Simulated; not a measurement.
# Polymorphs of MgCl2 told apart by optics

Method, alike for all: unnamed code, PBE, independent particles, with spin-orbit coupling, line width 0.15 eV (Gaussian).

Structure 1:

```
Cl Mg
1.0
     3.89873    0.00000    0.00000
     0.00000    3.89873    0.00000
     0.00000    0.00000   17.70000
Cl Mg
2 1
Direct
  0.50000 0.00000 0.42384
  0.00000 0.50000 0.57616
  0.00000 0.00000 0.50000
```

Structure 2:

```
Cl Mg
1.0
     3.67203    0.08675    0.00000
     1.75836    3.22482    0.00000
     0.00000    0.00000   17.75000
Cl Mg
2 1
Cartesian
  0.0718 0.0438 10.2480
  1.8818 1.1476 7.5020
  3.6920 2.2515 8.8750
```

Spectrum A:

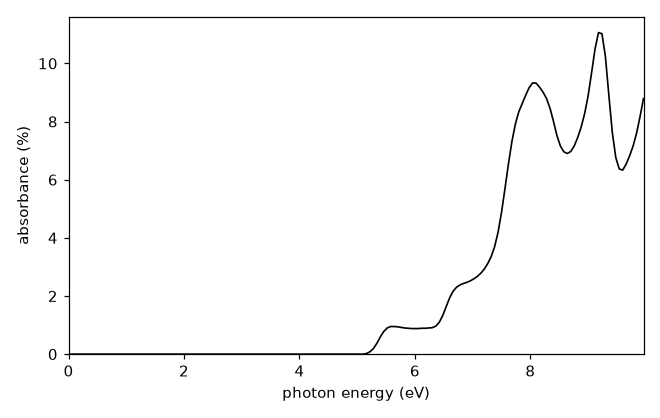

Spectrum B:

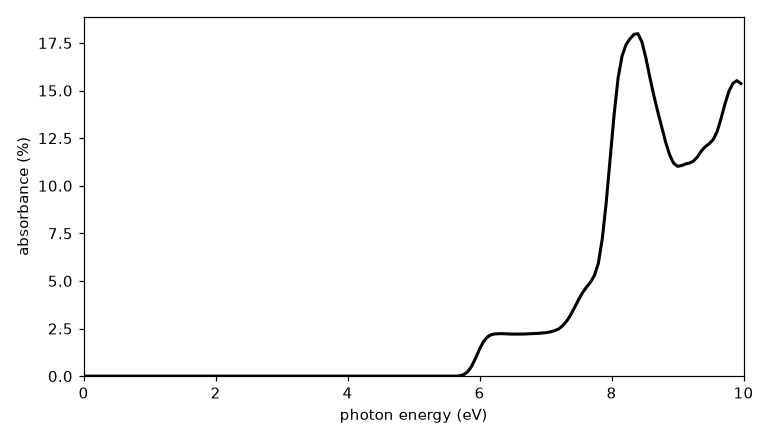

Task: Match each spectrum to its structure.

Result: A is structure 1 (P-4m2, 89.7 Å³ an atom): least direct gap 5.37 eV, static polarisability 0.78 Å, strongest peak along the first axis at 9.21 eV. B is structure 2 (P-3m1, 69.2 Å³ an atom): least direct gap 5.93 eV, static polarisability 1.05 Å, strongest peak along the first axis at 11.12 eV.

Cells made by substitution are models, which may or may not match a known phase.

Wall times in the study that this comes from, which may hold more runs than are used here (MgCl2, 3 atoms, cutoff 420 eV), on shared hosts:

| run | level | k-mesh | dense mesh | hardware | wall time |
| --- | --- | --- | --- | --- | --- |
| cell relaxation | PBE | 7×7×1 | – | 4 threads of Intel Xeon 6975P-C (Granite Rapids) | 6.9 s |
| SCF and bands | PBE | 7×7×1 | – | 4 threads of Intel Xeon 6975P-C (Granite Rapids) | 2.9 s |
| SCF and optical response | PBE, spin-orbit | 7×7×1 | 12×12×1 | 4 threads of Intel Xeon 6975P-C (Granite Rapids) | 44 s |
| cell relaxation | PBE | 8×8×1 | – | 4 threads of AMD EPYC 9R45 (Zen 5) | 3.1 s |
| SCF and bands | PBE | 8×8×1 | – | 4 threads of AMD EPYC 9R45 (Zen 5) | 0.87 s |
| SCF and optical response | PBE, spin-orbit | 8×8×1 | 16×16×1 | 4 threads of AMD EPYC 9R45 (Zen 5) | 55 s |

[Logs are printed without paths, hosts, clocks, repeated set-up lines and the standing remarks that a program may print on its own settings, such as how far it seeks lower states.]
